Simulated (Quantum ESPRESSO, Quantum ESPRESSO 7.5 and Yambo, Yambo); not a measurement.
## NaYS2 (R-3m): G0W0 on several meshes in Yambo

Wanted: mesh dependence and cost of G0W0 for NaYS2 (R-3m).

Calculated with Quantum ESPRESSO 7.5 and Yambo 5.3.0; LDA and many-body steps on it, plane waves.

## Step 1: Set-up

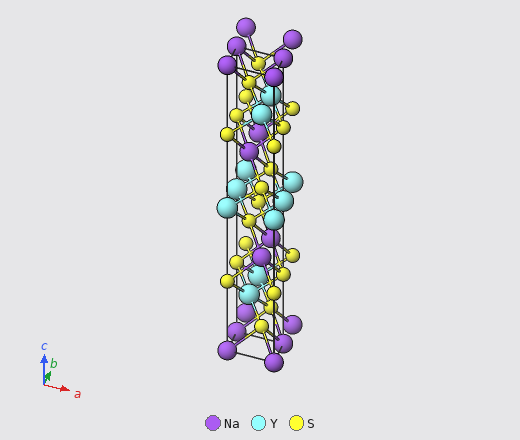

The cell as given, from a free direction (sodium purple, yttrium teal, sulfur yellow). 1×2×1 cells are drawn. This picture shows the conventional cell, with its axes. Bonds to atoms that aren't drawn are left out. Some periodic images of atoms are drawn too.

The cell and positions come from the Crystallography Open Database and are kept as given unless a step says otherwise.

## Step 2: Empty states on the mesh, 4×4×4 mesh, 391 bands

This step: Quantum ESPRESSO 7.5; DFT, LDA, plane waves, norm-conserving pseudopotentials.

The sums over transitions need many empty states on a uniform mesh; this step solves for them.

The input, pw.in:

```
&control
  calculation = 'nscf'
  prefix = 'x'
  outdir = 'o'
  pseudo_dir = 'pseudo'
/
&system
  ibrav = 0
  nat = 4
  ntyp = 3
  ecutwfc = 76.0
  nbnd = 391
  force_symmorphic = .true.
/
&electrons
  conv_thr = 1e-9
  electron_maxstep = 80
  diago_full_acc = .true.
  diago_thr_init = 5e-6
/
ATOMIC_SPECIES
  Na 22.99 Na.upf
  Y 88.906 Y.upf
  S 32.06 S.upf
CELL_PARAMETERS angstrom
  1.9802000000 1.1432690030 6.6223333333
  -1.9802000000 1.1432690030 6.6223333333
  -0.0000000000 -2.2865380061 6.6223333333
ATOMIC_POSITIONS crystal
  Na 0.0000000000 0.0000000000 0.0000000000
  Y 0.5000000000 0.5000000000 0.5000000000
  S 0.2426000000 0.2426000000 0.2426000000
  S 0.7574000000 0.7574000000 0.7574000000
K_POINTS automatic
  4 4 4 0 0 0
```

The run is started by

```
$ OMP_NUM_THREADS=1 mpirun -n 4 pw.x -nk 4 -in pw.in > pw.out
```

What it wrote:

```text
Program PWSCF v.7.5 starts

     This program is part of the open-source Quantum ESPRESSO suite
     for quantum simulation of materials; please cite
         "P. Giannozzi et al., J. Phys.:Condens. Matter 21 395502 (2009);
         "P. Giannozzi et al., J. Phys.:Condens. Matter 29 465901 (2017);
         "P. Giannozzi et al., J. Chem. Phys. 152 154105 (2020);
     in publications or presentations arising from this work. More details at

     Atomic positions and unit cell read from directory:
     o/x.save/

     Message from routine setup:
[...]
41.2137  41.7550  41.8339  42.2313  43.1700  43.5495  43.7349  44.1808
     [... 37 further rows ...]
   141.6941 142.0759 142.3564 142.3567 142.7276 142.7969 142.9512 143.0145
   143.4842 143.6736 144.5844 145.1657 145.2739 145.3268 145.8802

          k =-0.4423-0.2553 0.1763 (  6794 PWs)   bands (ev):

     [... further k-points ...]

     highest occupied, lowest unoccupied level (ev):     5.4987    7.6017

     XML data file, pseudopotentials, collected wavefunctions

=------------------------------------------------------------------------------=
   JOB DONE.
=------------------------------------------------------------------------------=
```

The job ended after 4 min (4 MPI ranks of Arm Neoverse V1, shared host; peak memory 1.2 GiB; 16 min of CPU time).

Numbers from this step:

```
gap                                                           : 2.103 eV
k of the valence top                                          : 0, 0, 0
k of the conduction bottom                                    : 0, -0.5, -0.5
least direct gap                                              : 2.926 eV
k points computed                                             : 13
lowest point of the top converged band, above the valence top : 139.5628 eV
```

On this mesh the gap is 2.103 eV.

The density comes from a self-consistent run that is not shown.

## Step 3: Conversion and set-up

This step: Yambo 5.3.0; conversion and set-up on LDA, plane waves, norm-conserving pseudopotentials.

The states are converted to the many-body program's format and the q mesh is built.

The run is started by

```
$ (cd o/x.save; p2y > p2y.log; mv SAVE ../..); yambo > setup.log
```

What it wrote:

```text
 Yambo, version 5.3.0

 [02] CORE Variables Setup
 =========================

  [02.01] Unit cells
  ==================

  Cell kind             :  Unknown
  Atoms in the cell     :  Na  Y  S
  number of Na atoms    :  1
  number of Y  atoms    :  1
  number of S  atoms    :  2

  List of atomic masses
  Mass of Na    :  22.99000
  Mass of Y     :  88.90600
  Mass of S     :  32.06000

  List of atomic coordinates    : [cc]
  Na1       :  0.000000  0.000000  0.000000  order 1
  Y1       :   0.0000     -0.94486E-10   18.772      order 2
[...]
Q [ 1]         [rlu]:  0.000000  0.000000  0.000000
 Q [ 2]         [rlu]: -0.73332E-16 -0.73332E-16  0.25000
 Q [ 3]         [rlu]:  0.63513E-16  0.63513E-16 -0.50000
[...]
Q [ 8]         [rlu]:  0.250000  0.250000  0.250000
 Q [ 9]         [rlu]:  0.250000  0.250000  0.500000
 Q [10]         [rlu]:  0.250000  0.250000 -0.250000
 Q [11]         [rlu]:  0.250000  0.500000  0.500000
 Q [12]         [rlu]:  0.250000  0.500000  0.750000
 Q [13]         [rlu]: -0.500000 -0.500000 -0.500000

  [03.01] X indexes
  =================

   [03.01.01] Sigma indexes
   ========================

 [06] Game Over & Game summary
```

Hardware: 1 MPI rank.

## Step 4: 4×4×4

Now the one-shot GW correction: screening in the RPA, then the self-energy of the levels asked for.

This step: G0W0 on LDA, plane waves, norm-conserving pseudopotentials.

The input, gw2.in:

```
HF_and_locXC
gw0
dyson
ppa
em1d
rim_cut
RandQpts= 1000000
RandGvec= 1 RL
EXXRLvcs= 76 Ry
VXCRLvcs= 304 Ry
Chimod= "HARTREE"
% BndsRnXp
 1 | 169 |
%
NGsBlkXp= 10 Ry
% LongDrXp
 1 | 1 | 1 |
%
% GbndRnge
 1 | 169 |
%
DysSolver= "n"
ExtendOut
PPAPntXp= 27.21138 eV
% QPkrange
 1 | 1 | 15 | 18 |
 7 | 7 | 15 | 18 |
%
```

The run is started by

```
$ OMP_NUM_THREADS=1 mpirun -n 4 yambo -F gw2.in -J gw2 -C gw2 > gw2.log
```

What it wrote:

```text
 Yambo, version 5.3.0

 [02] CORE Variables Setup
 =========================

  [... cell, symmetries and grids as in the set-up ...]

  [02.05] Energies & Occupations
  ==============================

  [X] === General ===
  [X] Electronic Temperature                        :  0.000000  0.000000 [eV K]
  [X] Bosonic    Temperature                        :  0.000000  0.000000 [eV K]
  [X] Finite Temperature mode                       : no
  [X] El. density                                   :  0.35574E+24 [cm-3]
  [X] Fermi Level                                   :  5.498658 [eV]

  [X] === Gaps and Widths ===
  [X] Conduction Band Min                           :  2.103043 [eV]
  [X] Valence Band Max                              :  0.000000 [eV]
  [X] Filled Bands                                  :  16
  [X] Empty Bands                                   :    17   391
  [X] Direct Gap                                    :  2.926303 [eV]
  [X] Direct Gap localized at k                     :   7
  [X] Indirect Gap                                  :  2.103043 [eV]
  [X] Indirect Gap between kpts                     :   1   7
  [X] Last valence band width                       :  1.088757 [eV]
  [X] 1st conduction band width                     :  1.632824 [eV]

 [03] Transferred momenta grid and indexing
 ==========================================

 IBZ Q-points                                      :  13
 BZ  Q-points                                      :   64

 K/Q-points units:
 rlu = crystal or reduced units; cc = cartesian coordinates; iku = interal k-units

 Q [ 1]         [rlu]:  0.000000  0.000000  0.000000
 Q [ 2]         [rlu]: -0.73332E-16 -0.73332E-16  0.25000
 Q [ 3]         [rlu]:  0.63513E-16  0.63513E-16 -0.50000
 Q [ 4]         [rlu]:  0.99201E-17  0.25000      0.25000
 Q [ 5]         [rlu]:  0.33560E-16  0.25000      0.50000
 Q [ 6]         [rlu]:  0.79771E-16  0.25000     -0.25000
 Q [ 7]         [rlu]:  0.35212E-16 -0.50000     -0.50000
 Q [ 8]         [rlu]:  0.250000  0.250000  0.250000
 Q [ 9]         [rlu]:  0.250000  0.250000  0.500000
 Q [10]         [rlu]:  0.250000  0.250000 -0.250000
 Q [11]         [rlu]:  0.250000  0.500000  0.500000
 Q [12]         [rlu]:  0.250000  0.500000  0.750000
 Q [13]         [rlu]: -0.500000 -0.500000 -0.500000

 [04] Coloumb potential Random Integration (RIM)
 ===============================================

  [04.01] RIM initialization
  ==========================

  * Diagonal components only detected *

  8 x (sBL volume)        :  0.051078 [a.u.]
  sBZ random points       :  1000000
  Points outside the sBZ  :   7998650
  RL volume               :  0.408623 [a.u.]
  Integrated volume       :  0.408692 [a.u.]

  [04.02] RIM integrals
  =====================

  Gamma point sphere radius             :  0.067302 [a.u.]
  Points outside the sphere             :   800696
  [Int_sBZ(q=0) 1/q^2]*(Vol_sBZ)^(-1/3) =:  7.424118
                                 should be <:  7.795600

  Summary of Coulomb integrals for non-metallic bands |Q|[au] RIM/Bare

  Q [1] 0.100000E-4 0.952347 * Q [8] 0.125519 0.775811
  Q [2] 0.245940 1.122747 * Q [13] 0.251038 0.932356
  Q [4] 0.256394 1.097684 * Q [9] 0.294525 1.039534
  Q [11] 0.320156 1.021307 * Q [6] 0.419771 1.041101
  Q [5] 0.438135 1.032970 * Q [10] 0.486512 1.029723
  Q [12] 0.489109 1.017239 * Q [3] 0.491879 1.027907
  Q [7] 0.512789 1.022438

 [WARNING] [Xp] User bands 1-169 break level degeneracy

 [05] Dipoles
 ============

  [05.01] Setup: observables and procedures
  =========================================

  [WARNING] [x,Vnl] slows the Dipoles computation. To neglect it rename the ns.kb_pp file

 [06] Dynamic Dielectric Matrix (PPA)
 ====================================

 [WR./gw2//ndb.pp]---------------------------------------------------------------
  Brillouin Zone Q/K grids (IBZ/BZ)                :   13   64   13   64
  RL vectors                                       :   8569 [WF]
  Coulomb cutoff potential                         : none
  Electronic Temperature                           :  0.000000 [K]
  Bosonic    Temperature                           :  0.000000 [K]
  PPA    diel. fun.  energies                      : Slater exchange(X)+Perdew & Wang(C)
  wavefunctions                                    : Slater exchange(X)+Perdew & Wang(C)
  Global Gauge                                     : length
  X matrix size                                    :   349
  X band range                                     :    1  169
  X e/h energy range                               : -1.000000 -1.000000 [eV]
  X Time ordering                                  : R
  X Hxc Kernel                                     : HARTREE
  X Drude frequency                                :  0.000000  0.000000
  X poles                                          :  100.0000 [o/o]
  RL vectors in the sum                            :   8569
  [r,Vnl] included                                 : yes
  Field direction                                  :  0.577350E-5  0.577350E-5  0.577350E-5
  BZ energy Double Grid                            : no
  BZ energy DbGd points                            : 0
  BZ Q point size factor                           : -1.000000
  X Optical Averaged directions                    : none

 [07] Local Exchange-Correlation + Non-Local Fock
 ================================================

 [VXC] Plane waves :   54279
 [EXS] Plane waves :   6821

 QP @ state[ 1 ] K range:  1  1
 QP @ state[ 1 ] b range:  15  18
 QP @ state[ 2 ] K range:   7   7
 QP @ state[ 2 ] b range:  15  18

 [xc] Functional : Slater exchange(X)+Perdew & Wang(C)
 [xc] LIBXC used to calculate xc functional
  PP Number of Atomic Species                      :  3
  NLCC RL compoments                               :   54279
  PP Number of Atomic Species                      :  3
  NLCC RL compoments                               :   54279

 [xc] E_xc :  -16.22414 [Ha]
      E_xc :  -32.44828 [Ry]

  Local XC kind (lXC) : Slater exchange(X)+Perdew & Wang(C)
  Non-Local XC kind (nlXC) : Hartree-Fock

  Corrections @ K [1] :  [eV]
 <15|nlXC|15> = -16.04910 -0.32091E-17 <15|lXC|15> = -13.09662 -0.37763E-15
 <16|nlXC|16> = -16.04920  0.19552E-16 <16|lXC|16> = -13.09662 -0.37763E-15
 <17|nlXC|17> = -6.518684 -0.58785E-18 <17|lXC|17> = -12.19443  0.18882E-15
 <18|nlXC|18> = -6.518391  0.24194E-17 <18|lXC|18> = -12.19443  0.94408E-16

  Corrections @ K [7] :  [eV]
 <15|nlXC|15> = -15.75959  0.82894E-17 <15|lXC|15> = -12.50452  0.94405E-16
 <16|nlXC|16> = -15.96193  0.10440E-16 <16|lXC|16> = -12.66574  0.18882E-15
 <17|nlXC|17> = -6.095018 -0.39296E-18 <17|lXC|17> = -10.77364  0.47204E-16
 <18|nlXC|18> = -6.390948 -0.11321E-18 <18|lXC|18> = -12.36021  0.18882E-15

 [08] Dyson equation: Newton solver
 ==================================

  [08.01] G0W0 (W PPA)
  ====================

  [  GW  ] Bands range     :    1  169
  [GW/PPA] G damping       :  0.100000 [eV]

  QP @ state[ 1 ] K range:  1  1
  QP @ state[ 1 ] b range:  15  18
  QP @ state[ 2 ] K range:   7   7
  QP @ state[ 2 ] b range:  15  18

   Sc/G bands                                       :    1  169
   Sc/G damping                                     :  0.100000 ev
   Sc bands terminator                              : no
   Sx RL components                                 :   6821

   QP @ state[ 1 ] K range                          :  1  1
   QP @ state[ 1 ] b range                          :  15  18
   QP @ state[ 2 ] K range                          :   7   7
   QP @ state[ 2 ] b range                          :  15  18
   GF energies kind                                 : Slater exchange(X)+Perdew & Wang(C)
   GF WF`s kind                                     : Slater exchange(X)+Perdew & Wang(C)
   Xs energies kind                                 : Slater exchange(X)+Perdew & Wang(C)
   Xs WF`s kind                                     : Slater exchange(X)+Perdew & Wang(C)

 [11] Game Over & Game summary
```

This step gave:

```
G0W0 gap on the points computed              : 3.825 eV
starting gap on the mesh                     : 2.103 eV
k of the valence top                         : 0, 0, 0
k of the conduction bottom                   : 0, -0.5, -0.5
least direct G0W0 gap on the computed points : 4.703 eV
Z at the valence top                         : 0.7822
Z at the conduction bottom                   : 0.8151
```

The gap on the mesh goes from 2.10 eV to 3.82 eV, a correction of +1.72 eV.

## Step 5: Empty states on the mesh, 2×2×2 mesh, 169 bands

This step: Quantum ESPRESSO 7.5; DFT, LDA, plane waves, norm-conserving pseudopotentials.

Edit pw.in of step 2 so:

```diff
@@ -11,3 +11,3 @@
   ecutwfc = 76.0
-  nbnd = 391
+  nbnd = 169
   force_symmorphic = .true.
@@ -34,2 +34,2 @@
 K_POINTS automatic
-  4 4 4 0 0 0
+  2 2 2 0 0 0
```

The run is started by

```
$ OMP_NUM_THREADS=1 mpirun -n 4 pw.x -nk 4 -in pw.in > pw.out
```

What it wrote:

```text
[banner, memory and clock lines left out]
Program PWSCF v.7.5 starts

     Atomic positions and unit cell read from directory:
     o/x.save/

     Message from routine setup:
     using ibrav=0 with symmetry is DISCOURAGED, use correct ibrav instead

     G-vector sticks info

     bravais-lattice index     =            0
     lattice parameter (alat)  =      13.2394  a.u.
     unit-cell volume          =     607.0387 (a.u.)^3
     number of atoms/cell      =            4
     number of atomic types    =            3
     number of electrons       =        32.00
[...]
[... 10 further rows ...]
[...]
82.1525

          k = 0.0000 1.0213-0.1763 (  6788 PWs)   bands (ev):

[...]
[... 10 further rows ...]
[...]
78.8711

          k = 0.8845 0.5107-0.3526 (  6770 PWs)   bands (ev):

[...]
40.7543  40.8550  43.3910  43.7654  44.1226  44.3191  45.1782  45.7968
     [... 10 further rows ...]
    76.9448  77.2167  77.4496  77.5279  77.6901  78.0018  78.4502  78.6297
    79.1228

          k = 0.0000 0.0000-0.5290 (  6796 PWs)   bands (ev):

     highest occupied, lowest unoccupied level (ev):     5.4987    7.6017

     XML data file, pseudopotentials, collected wavefunctions
```

It took 26 s on 4 MPI ranks; peak memory 0.68 GiB.

This step gave:

```
gap                                                           : 2.103 eV
k of the valence top                                          : 0, 0, 0
k of the conduction bottom                                    : 0, -0.5, -0.5
least direct gap                                              : 2.926 eV
k points computed                                             : 4
lowest point of the top converged band, above the valence top : 73.3724 eV
```

On this mesh the gap is 2.103 eV.

(Part 1 of 2 ends here.)

[Paths, hosts, dates, memory and timing lines, banners, echoed tables and standing remarks are left out of the program output.]

[Logs are printed without paths, hosts, clocks, repeated set-up lines and the standing remarks that a program may print on its own settings, such as how far it seeks lower states.]

[Runs of the session that timed out or met a known fault of the program may be left out.]

[Hosts, paths, dates, database ids (printed as entryN), source tags and the programs' standing remarks are cut or masked in the printed files.]
